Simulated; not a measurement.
**H2ClO (doublet): correlated methods under varied settings at distance Cl1–H2 along a hydrogen transfer = 1.189 Å**

What do other methods and options give for H2ClO (doublet) at this geometry, and how long do they take?

Computed with an electronic-structure code, Gaussian basis. Level: the settings change from run to run.

19 further runs of the same task are left out: 9 for a known fault of the program, 1 for a mislabelled method, 7 that didn't finish, 2 set aside as unsound or not needed.

**1. What is computed**

The geometry derives from fragments relaxed apart (PBE0/def2-TZVP) and kept rigid, so it is no stationary point. A hydrogen atom is moved between rigid fragments.

4 atoms, charge 0, spin multiplicity 2.

Atoms are counted from 1 here; the program's logs count them from 0.

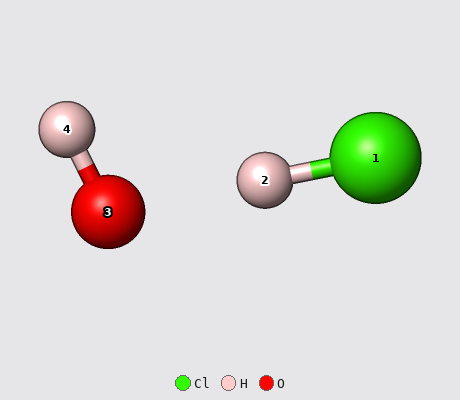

The geometry (chlorine green, hydrogen pink, oxygen red); atoms are numbered from 1 in the order of the file.

**2. HF/cc-pVDZ**

The input, in.yaml:

```yaml
crystal:
  periodic: [false, false, false]
  atoms:
    - {symbol: Cl, position_ang: [-1.797215, 0.234988, 0.000000]}
    - {symbol: H, position_ang: [-0.608215, 0.234988, 0.000000]}
    - {symbol: O, position_ang: [1.076785, 0.234988, 0.000000]}
    - {symbol: H, position_ang: [1.328644, -0.704963, 0.000000]}
basis:
  gaussian: {orbitals: cc-pVDZ}
magnetization: {spin_polarized: true, initial_magnetization: 1}
hamiltonian: {xc: hf}
output: {forces: true, orbitals: {seedname: orbitals}}
```

Command:

```bash
$ dft run in.yaml --threads 1 --pin off --events-out ev --progress --plain --max-ram 2393MiB
```

Output:

```text
Functional definition: HF
  name "HF"
  cite "Fock, Z. Phys. 61, 126 (1930) doi:10.1007/BF01340294"
  parent pbe
  exchange = exact_x
  correlation = 0
411 factors; integrals over basis functions are off by at most 1.5e-3 eV
mean field evaluation 1: about -14566.5202 eV, gradient 2.0e1 eV
mean field evaluation 2: about -14566.5396 eV, gradient 2.0e1 eV
mean field evaluation 4: about -14570.5563 eV, gradient 5.7e0 eV
mean field evaluation 8: about -14571.0067 eV, gradient 4.8e-1 eV
mean field evaluation 16: about -14571.0094 eV, gradient 1.7e-5 eV
mean field evaluation 32: about -14570.9461 eV, gradient 1.5e-1 eV
mean field evaluation 64: about -14570.4609 eV, gradient 7.7e0 eV
mean field -14571.00937014 eV, -535.4747177677 hartree, gradient 7.3e-6 eV, S^2 0.755288; 3 other end points of the search recorded, 0 dependent functions left out
the calculation of the forces begins
reference -14571.00937014 eV, -535.4747177677 hartree; 14, 13 occupied and 28, 29 virtual orbitals, 411 factors
Total energy: -14571.00937014 eV, -535.4747177677 hartree
Atom 0 at    -1.797215     0.234988     0.000000 Å, force    -4.988588    -0.052812    -0.000000 eV/Å
Atom 1 at    -0.608215     0.234988     0.000000 Å, force     3.824025     0.161514     0.000000 eV/Å
Atom 2 at     1.076785     0.234988     0.000000 Å, force     1.216470    -0.780352    -0.000000 eV/Å
Atom 3 at     1.328644    -0.704963     0.000000 Å, force    -0.051908     0.671650     0.000000 eV/Å
Dipole moment:     0.567149    -0.368510    -0.000000 e Å
```

Run time: 0.72 s. Hardware: 1 thread of Arm Neoverse V2, shared host.

From the report: ⟨S²⟩ of the determinant 0.755 (pure doublet: 0.75).

**3. MRCISD+Q(relaxed)(7,5)/6-31G**

The input, in.yaml:

```yaml
crystal:
  periodic: [false, false, false]
  atoms:
    - {symbol: Cl, position_ang: [-1.797215, 0.234988, 0.000000]}
    - {symbol: H, position_ang: [-0.608215, 0.234988, 0.000000]}
    - {symbol: O, position_ang: [1.076785, 0.234988, 0.000000]}
    - {symbol: H, position_ang: [1.328644, -0.704963, 0.000000]}
basis:
  gaussian: {orbitals: 6-31G}
magnetization: {spin_polarized: false, initial_magnetization: 1}
correlation: {method: fic_mrcisd_q_relaxed, electrons: valence, active_space: {window: {electrons: 7, orbitals: 5}, states: [{multiplicity: 2, weights: [1, 1, 1, 1]}, {multiplicity: 4, weights: [1]}]}}
accuracy: high
scf: {lower_state_search: off}
```

Same command.

Output:

```text
Functional definition: HF
  name "HF"
  cite "Fock, Z. Phys. 61, 126 (1930) doi:10.1007/BF01340294"
  parent pbe
  exchange = exact_x
  correlation = 0
these checks for a lower state are left out or cut short: stability, starts, cluster_reference, orbital_swaps, neighbouring_geometries, increment
489 factors; integrals over basis functions are off by at most 1.3e-8 eV
mean field evaluation 1: about -14562.9287 eV, gradient 3.0e1 eV
mean field evaluation 2: about -14562.9458 eV, gradient 3.0e1 eV
mean field evaluation 4: about -14568.0929 eV, gradient 1.2e1 eV
mean field evaluation 8: about -14568.6829 eV, gradient 3.7e-1 eV
mean field evaluation 16: about -14568.6828 eV, gradient 9.9e-9 eV
mean field -14568.68279526 eV, -535.3892177178 hartree, gradient 1.3e-8 eV, S^2 0.750000; 0 other end points of the search recorded, 0 dependent functions left out
reference -14568.68279526 eV, -535.3892177178 hartree; 14, 13 occupied and 12, 13 virtual orbitals, 489 factors
state -14568.74181264 eV, -535.3913865667 hartree
state -14568.61855296 eV, -535.3868568568 hartree
state -14564.19746017 eV, -535.2243846938 hartree
state -14561.16983380 eV, -535.1131214767 hartree
contracted CI cycle   1: correlation 0.00000000 eV, 0.0000000000 hartree, residual 1.80e1 eV
contracted CI cycle   2: correlation -3.79606196 eV, -0.1395027041 hartree, residual 3.18e0 eV
contracted CI cycle   3: correlation -3.94013700 eV, -0.1447973641 hartree, residual 8.69e-1 eV
contracted CI cycle   4: correlation -3.95022525 eV, -0.1451681003 hartree, residual 3.53e-1 eV
contracted CI cycle   5: correlation -3.95194172 eV, -0.1452311793 hartree, residual 1.35e-1 eV
contracted CI cycle   6: correlation -3.95218506 eV, -0.1452401219 hartree, residual 4.32e-2 eV
contracted CI cycle   7: correlation -3.95221755 eV, -0.1452413162 hartree, residual 1.50e-2 eV
contracted CI cycle   8: correlation -3.95222096 eV, -0.1452414414 hartree, residual 4.77e-3 eV
contracted CI cycle   9: correlation -3.95222136 eV, -0.1452414561 hartree, residual 1.52e-3 eV
contracted CI cycle  10: correlation -3.95222140 eV, -0.1452414576 hartree, residual 5.20e-4 eV
contracted CI cycle  11: correlation -3.95222141 eV, -0.1452414577 hartree, residual 1.70e-4 eV
contracted CI cycle  12: correlation -3.95222141 eV, -0.1452414578 hartree, residual 7.02e-5 eV
contracted CI cycle  13: correlation -3.95222141 eV, -0.1452414578 hartree, residual 2.87e-5 eV
contracted CI cycle  14: correlation -3.95222141 eV, -0.1452414578 hartree, residual 1.13e-5 eV
contracted CI cycle  15: correlation -3.95222141 eV, -0.1452414578 hartree, residual 3.93e-6 eV
state -14568.74181264 eV, -535.3913865667 hartree; corrected -14572.91545134 eV, -535.5447649599 hartree
contracted CI cycle   1: correlation 0.00000000 eV, 0.0000000000 hartree, residual 1.80e1 eV
contracted CI cycle   2: correlation -3.80444595 eV, -0.1398108099 hartree, residual 3.46e0 eV
contracted CI cycle   3: correlation -3.96907518 eV, -0.1458608225 hartree, residual 1.11e0 eV
contracted CI cycle   4: correlation -3.98641843 eV, -0.1464981750 hartree, residual 3.30e-1 eV
contracted CI cycle   5: correlation -3.98802197 eV, -0.1465571041 hartree, residual 9.37e-2 eV
contracted CI cycle   6: correlation -3.98814142 eV, -0.1465614940 hartree, residual 2.71e-2 eV
contracted CI cycle   7: correlation -3.98815270 eV, -0.1465619084 hartree, residual 8.25e-3 eV
contracted CI cycle   8: correlation -3.98815380 eV, -0.1465619490 hartree, residual 2.88e-3 eV
contracted CI cycle   9: correlation -3.98815396 eV, -0.1465619547 hartree, residual 1.17e-3 eV
contracted CI cycle  10: correlation -3.98815398 eV, -0.1465619556 hartree, residual 4.58e-4 eV
contracted CI cycle  11: correlation -3.98815399 eV, -0.1465619557 hartree, residual 1.88e-4 eV
contracted CI cycle  12: correlation -3.98815399 eV, -0.1465619558 hartree, residual 7.27e-5 eV
contracted CI cycle  13: correlation -3.98815399 eV, -0.1465619558 hartree, residual 2.73e-5 eV
contracted CI cycle  14: correlation -3.98815399 eV, -0.1465619558 hartree, residual 1.06e-5 eV
contracted CI cycle  15: correlation -3.98815399 eV, -0.1465619558 hartree, residual 3.56e-6 eV
contracted CI cycle  16: correlation -3.98815399 eV, -0.1465619558 hartree, residual 1.13e-6 eV
state -14568.61855296 eV, -535.3868568568 hartree; corrected -14572.83556797 eV, -535.5418293002 hartree
contracted CI cycle   1: correlation 0.00000000 eV, 0.0000000000 hartree, residual 1.82e1 eV
contracted CI cycle   2: correlation -4.02040918 eV, -0.1477473122 hartree, residual 3.13e0 eV
contracted CI cycle   3: correlation -4.16865095 eV, -0.1531950968 hartree, residual 3.19e0 eV
contracted CI cycle   4: correlation -4.19037435 eV, -0.1539934170 hartree, residual 1.45e0 eV
contracted CI cycle   5: correlation -4.17543693 eV, -0.1534444769 hartree, residual 1.38e0 eV
contracted CI cycle   6: correlation -4.19241189 eV, -0.1540682953 hartree, residual 1.13e0 eV
contracted CI cycle   7: correlation -4.19816538 eV, -0.1542797319 hartree, residual 4.72e-1 eV
contracted CI cycle   8: correlation -4.19171297 eV, -0.1540426106 hartree, residual 1.96e0 eV
contracted CI cycle   9: correlation -4.20115371 eV, -0.1543895511 hartree, residual 3.59e-1 eV
contracted CI cycle  10: correlation -4.20185626 eV, -0.1544153693 hartree, residual 2.30e-1 eV
contracted CI cycle  11: correlation -4.20081681 eV, -0.1543771702 hartree, residual 5.72e-1 eV
contracted CI cycle  12: correlation -4.20244820 eV, -0.1544371228 hartree, residual 3.13e-1 eV
contracted CI cycle  13: correlation -4.20286585 eV, -0.1544524710 hartree, residual 1.40e-1 eV
contracted CI cycle  14: correlation -4.20267872 eV, -0.1544455944 hartree, residual 2.63e-1 eV
contracted CI cycle  15: correlation -4.20294354 eV, -0.1544553263 hartree, residual 1.42e-1 eV
contracted CI cycle  16: correlation -4.20311428 eV, -0.1544616007 hartree, residual 8.79e-2 eV
contracted CI cycle  17: correlation -4.20304011 eV, -0.1544588750 hartree, residual 1.10e-1 eV
contracted CI cycle  18: correlation -4.20313470 eV, -0.1544623513 hartree, residual 1.18e-1 eV
contracted CI cycle  19: correlation -4.20322481 eV, -0.1544656628 hartree, residual 5.11e-2 eV
contracted CI cycle  20: correlation -4.20319936 eV, -0.1544647276 hartree, residual 1.03e-1 eV
contracted CI cycle  21: correlation -4.20322445 eV, -0.1544656496 hartree, residual 4.56e-2 eV
contracted CI cycle  22: correlation -4.20325486 eV, -0.1544667670 hartree, residual 3.65e-2 eV
contracted CI cycle  23: correlation -4.20324714 eV, -0.1544664834 hartree, residual 2.71e-2 eV
contracted CI cycle  24: correlation -4.20325337 eV, -0.1544667122 hartree, residual 2.94e-2 eV
contracted CI cycle  25: correlation -4.20326489 eV, -0.1544671358 hartree, residual 1.56e-2 eV
contracted CI cycle  26: correlation -4.20326157 eV, -0.1544670138 hartree, residual 4.11e-2 eV
contracted CI cycle  27: correlation -4.20326388 eV, -0.1544670984 hartree, residual 1.16e-2 eV
contracted CI cycle  28: correlation -4.20326671 eV, -0.1544672023 hartree, residual 1.71e-2 eV
contracted CI cycle  29: correlation -4.20326552 eV, -0.1544671587 hartree, residual 8.65e-3 eV
contracted CI cycle  30: correlation -4.20326634 eV, -0.1544671889 hartree, residual 5.97e-3 eV
contracted CI cycle  31: correlation -4.20326706 eV, -0.1544672154 hartree, residual 4.05e-3 eV
contracted CI cycle  32: correlation -4.20326658 eV, -0.1544671976 hartree, residual 1.72e-2 eV
contracted CI cycle  33: correlation -4.20326693 eV, -0.1544672104 hartree, residual 2.52e-3 eV
contracted CI cycle  34: correlation -4.20326707 eV, -0.1544672157 hartree, residual 8.03e-3 eV
contracted CI cycle  35: correlation -4.20326693 eV, -0.1544672106 hartree, residual 2.47e-3 eV
contracted CI cycle  36: correlation -4.20326703 eV, -0.1544672142 hartree, residual 1.15e-3 eV
contracted CI cycle  37: correlation -4.20326705 eV, -0.1544672152 hartree, residual 6.71e-4 eV
contracted CI cycle  38: correlation -4.20326703 eV, -0.1544672142 hartree, residual 2.75e-3 eV
contracted CI cycle  39: correlation -4.20326705 eV, -0.1544672149 hartree, residual 4.84e-4 eV
contracted CI cycle  40: correlation -4.20326705 eV, -0.1544672151 hartree, residual 2.43e-3 eV
contracted CI cycle  41: correlation -4.20326705 eV, -0.1544672149 hartree, residual 5.37e-4 eV
contracted CI cycle  42: correlation -4.20326705 eV, -0.1544672151 hartree, residual 3.35e-4 eV
contracted CI cycle  43: correlation -4.20326705 eV, -0.1544672151 hartree, residual 2.13e-4 eV
contracted CI cycle  44: correlation -4.20326705 eV, -0.1544672151 hartree, residual 5.38e-4 eV
contracted CI cycle  45: correlation -4.20326705 eV, -0.1544672151 hartree, residual 1.89e-4 eV
contracted CI cycle  46: correlation -4.20326705 eV, -0.1544672152 hartree, residual 6.60e-4 eV
contracted CI cycle  47: correlation -4.20326705 eV, -0.1544672151 hartree, residual 2.27e-4 eV
contracted CI cycle  48: correlation -4.20326705 eV, -0.1544672152 hartree, residual 1.83e-4 eV
contracted CI cycle  49: correlation -4.20326705 eV, -0.1544672152 hartree, residual 1.12e-4 eV
contracted CI cycle  50: correlation -4.20326705 eV, -0.1544672152 hartree, residual 1.58e-4 eV
contracted CI cycle  51: correlation -4.20326705 eV, -0.1544672152 hartree, residual 6.70e-5 eV
contracted CI cycle  52: correlation -4.20326705 eV, -0.1544672152 hartree, residual 1.43e-4 eV
contracted CI cycle  53: correlation -4.20326705 eV, -0.1544672152 hartree, residual 5.42e-5 eV
contracted CI cycle  54: correlation -4.20326705 eV, -0.1544672152 hartree, residual 6.45e-5 eV
contracted CI cycle  55: correlation -4.20326705 eV, -0.1544672152 hartree, residual 4.55e-5 eV
contracted CI cycle  56: correlation -4.20326705 eV, -0.1544672152 hartree, residual 2.24e-5 eV
contracted CI cycle  57: correlation -4.20326705 eV, -0.1544672152 hartree, residual 1.96e-5 eV
contracted CI cycle  58: correlation -4.20326705 eV, -0.1544672152 hartree, residual 4.73e-5 eV
contracted CI cycle  59: correlation -4.20326705 eV, -0.1544672152 hartree, residual 1.13e-5 eV
contracted CI cycle  60: correlation -4.20326705 eV, -0.1544672152 hartree, residual 1.62e-5 eV
contracted CI cycle  61: correlation -4.20326705 eV, -0.1544672152 hartree, residual 2.73e-5 eV
contracted CI cycle  62: correlation -4.20326705 eV, -0.1544672152 hartree, residual 5.89e-6 eV
contracted CI cycle  63: correlation -4.20326705 eV, -0.1544672152 hartree, residual 5.33e-6 eV
contracted CI cycle  64: correlation -4.20326705 eV, -0.1544672152 hartree, residual 5.88e-5 eV
contracted CI cycle  65: correlation -4.20326705 eV, -0.1544672152 hartree, residual 3.62e-6 eV
contracted CI cycle  66: correlation -4.20326705 eV, -0.1544672152 hartree, residual 3.32e-6 eV
contracted CI cycle  67: correlation -4.20326705 eV, -0.1544672152 hartree, residual 1.49e-3 eV
contracted CI cycle  68: correlation -4.20326705 eV, -0.1544672152 hartree, residual 1.85e-6 eV
contracted CI cycle  69: correlation -4.20326705 eV, -0.1544672152 hartree, residual 1.23e-6 eV
contracted CI cycle  70: correlation -4.20326705 eV, -0.1544672152 hartree, residual 9.53e-6 eV
contracted CI cycle  71: correlation -4.20326705 eV, -0.1544672152 hartree, residual 1.24e-6 eV
state -14564.19746017 eV, -535.2243846938 hartree; corrected -14568.69830569 eV, -535.3897877158 hartree
contracted CI cycle   1: correlation 0.00000000 eV, 0.0000000000 hartree, residual 2.12e1 eV
contracted CI cycle   2: correlation -5.72828524 eV, -0.2105105997 hartree, residual 6.31e0 eV
contracted CI cycle   3: correlation -6.31095400 eV, -0.2319232817 hartree, residual 2.80e0 eV
contracted CI cycle   4: correlation -6.43620460 eV, -0.2365261563 hartree, residual 9.85e-1 eV
contracted CI cycle   5: correlation -6.43757487 eV, -0.2365765130 hartree, residual 6.73e-1 eV
contracted CI cycle   6: correlation -6.43741911 eV, -0.2365707888 hartree, residual 6.10e-1 eV
contracted CI cycle   7: correlation -6.44299343 eV, -0.2367756414 hartree, residual 1.90e-1 eV
contracted CI cycle   8: correlation -6.44346345 eV, -0.2367929143 hartree, residual 6.23e-2 eV
contracted CI cycle   9: correlation -6.44352187 eV, -0.2367950612 hartree, residual 3.10e-2 eV
contracted CI cycle  10: correlation -6.44352260 eV, -0.2367950880 hartree, residual 2.27e-2 eV
contracted CI cycle  11: correlation -6.44351913 eV, -0.2367949604 hartree, residual 1.34e-2 eV
contracted CI cycle  12: correlation -6.44352156 eV, -0.2367950497 hartree, residual 5.63e-3 eV
contracted CI cycle  13: correlation -6.44352198 eV, -0.2367950651 hartree, residual 1.89e-3 eV
contracted CI cycle  14: correlation -6.44352203 eV, -0.2367950670 hartree, residual 9.59e-4 eV
contracted CI cycle  15: correlation -6.44352204 eV, -0.2367950672 hartree, residual 4.76e-4 eV
contracted CI cycle  16: correlation -6.44352203 eV, -0.2367950670 hartree, residual 3.25e-4 eV
contracted CI cycle  17: correlation -6.44352203 eV, -0.2367950671 hartree, residual 1.06e-4 eV
contracted CI cycle  18: correlation -6.44352203 eV, -0.2367950671 hartree, residual 3.52e-5 eV
contracted CI cycle  19: correlation -6.44352203 eV, -0.2367950671 hartree, residual 3.07e-5 eV
contracted CI cycle  20: correlation -6.44352203 eV, -0.2367950671 hartree, residual 4.07e-5 eV
contracted CI cycle  21: correlation -6.44352203 eV, -0.2367950671 hartree, residual 1.14e-5 eV
contracted CI cycle  22: correlation -6.44352203 eV, -0.2367950671 hartree, residual 4.38e-6 eV
contracted CI cycle  23: correlation -6.44352203 eV, -0.2367950671 hartree, residual 1.54e-6 eV
contracted CI cycle  24: correlation -6.44352203 eV, -0.2367950671 hartree, residual 9.81e-7 eV
contracted CI cycle  25: correlation -6.44352203 eV, -0.2367950671 hartree, residual 3.08e-5 eV
contracted CI cycle  26: correlation -6.44352203 eV, -0.2367950671 hartree, residual 4.77e-7 eV
contracted CI cycle  27: correlation -6.44352203 eV, -0.2367950671 hartree, residual 1.70e-7 eV
contracted CI cycle  28: correlation -6.44352203 eV, -0.2367950671 hartree, residual 6.93e-8 eV
state -14561.16983380 eV, -535.1131214767 hartree; corrected -14568.69062105 eV, -535.3895053103 hartree
state -14559.71443258 eV, -535.0596364684 hartree
contracted CI cycle   1: correlation 0.00000000 eV, 0.0000000000 hartree, residual 1.77e1 eV
contracted CI cycle   2: correlation -4.17855749 eV, -0.1535591553 hartree, residual 3.63e0 eV
contracted CI cycle   3: correlation -4.42406322 eV, -0.1625813244 hartree, residual 1.21e0 eV
contracted CI cycle   4: correlation -4.45152236 eV, -0.1635904295 hartree, residual 4.59e-1 eV
contracted CI cycle   5: correlation -4.45582775 eV, -0.1637486496 hartree, residual 1.84e-1 eV
contracted CI cycle   6: correlation -4.45652346 eV, -0.1637742164 hartree, residual 9.08e-2 eV
contracted CI cycle   7: correlation -4.45669607 eV, -0.1637805598 hartree, residual 4.15e-2 eV
contracted CI cycle   8: correlation -4.45673040 eV, -0.1637818213 hartree, residual 1.44e-2 eV
contracted CI cycle   9: correlation -4.45673392 eV, -0.1637819506 hartree, residual 4.53e-3 eV
contracted CI cycle  10: correlation -4.45673428 eV, -0.1637819638 hartree, residual 1.42e-3 eV
contracted CI cycle  11: correlation -4.45673431 eV, -0.1637819650 hartree, residual 4.62e-4 eV
contracted CI cycle  12: correlation -4.45673431 eV, -0.1637819651 hartree, residual 1.90e-4 eV
contracted CI cycle  13: correlation -4.45673431 eV, -0.1637819652 hartree, residual 8.55e-5 eV
contracted CI cycle  14: correlation -4.45673431 eV, -0.1637819652 hartree, residual 4.57e-5 eV
contracted CI cycle  15: correlation -4.45673431 eV, -0.1637819652 hartree, residual 2.09e-5 eV
contracted CI cycle  16: correlation -4.45673431 eV, -0.1637819652 hartree, residual 8.43e-6 eV
contracted CI cycle  17: correlation -4.45673431 eV, -0.1637819652 hartree, residual 2.82e-6 eV
state -14559.71443258 eV, -535.0596364684 hartree; corrected -14564.59633426 eV, -535.2390430463 hartree
Total energy: -14569.54725606 eV, -535.4209860665 hartree
Checks for a lower state left out: stability, starts, cluster_reference, orbital_swaps, neighbouring_geometries, increment
```

It took 3 s on 1 thread of Arm Neoverse V2, shared host.

From the report: 26 determinants; active occupations (of the averaged states) 1.80, 1.77, 1.60, 1.60, 0.23.

**4. BCCD(T)/6-31G***

The input, in.yaml:

```yaml
crystal:
  periodic: [false, false, false]
  atoms:
    - {symbol: Cl, position_ang: [-1.797215, 0.234988, 0.000000]}
    - {symbol: H, position_ang: [-0.608215, 0.234988, 0.000000]}
    - {symbol: O, position_ang: [1.076785, 0.234988, 0.000000]}
    - {symbol: H, position_ang: [1.328644, -0.704963, 0.000000]}
basis:
  gaussian: {orbitals: "6-31G*"}
magnetization: {spin_polarized: false, initial_magnetization: 1}
hamiltonian: {xc: {name: B3LYP}}
correlation: {method: bccd_t, electrons: valence}
```

Launched as before.

Output, shortened:

```text
Functional definition: B3LYP
  name "B3LYP"
  cite "Stephens, Devlin, Chabalowski & Frisch, J. Phys. Chem. 98, 11623 (1994) doi:10.1021/j100096a001"
  cite "Becke, Phys. Rev. A 38, 3098 (1988) doi:10.1103/PhysRevA.38.3098"
  cite "Lee, Yang & Parr, Phys. Rev. B 37, 785 (1988) doi:10.1103/PhysRevB.37.785"
  cite "Vosko, Wilk & Nusair, Can. J. Phys. 58, 1200 (1980) doi:10.1139/p80-159"
[...]
353 factors; integrals over basis functions are off by at most 7.7e-4 eV
[...]
mean field -14599.28735836 eV, -536.5139146672 hartree, gradient 4.4e-6 eV, S^2 0.750000; 4 other end points of the search recorded, 0 dependent functions left out
[...]
6 core orbitals not correlated: weight in the atoms' cores, before any rotation towards them, 1.000 or more for the frozen orbitals, at most 0.000 for the correlated occupied ones
reference -14569.48028414 eV, -535.4185248939 hartree; 8, 7 occupied and 24, 25 virtual orbitals, 353 factors
second order -7.64884327 eV of doubles, -0.24464172 eV of singles
cycle   1  -8.38691822 eV  change   -4.9e-1 eV  update   5.0e-2
[...]
cycle  11  -8.58075754 eV  change    3.8e-6 eV  update   1.0e-5
perturbative correction -0.11263888 eV, -0.0041394025 hartree
Total energy: -14578.17368056 eV, -535.7380013196 hartree
```

It took 6.5 s on 1 thread of Arm Neoverse V2, shared host.

From the report: correlation -8.6934 eV; largest double amplitude 0.04.

(Continued in part 2 of 2.)
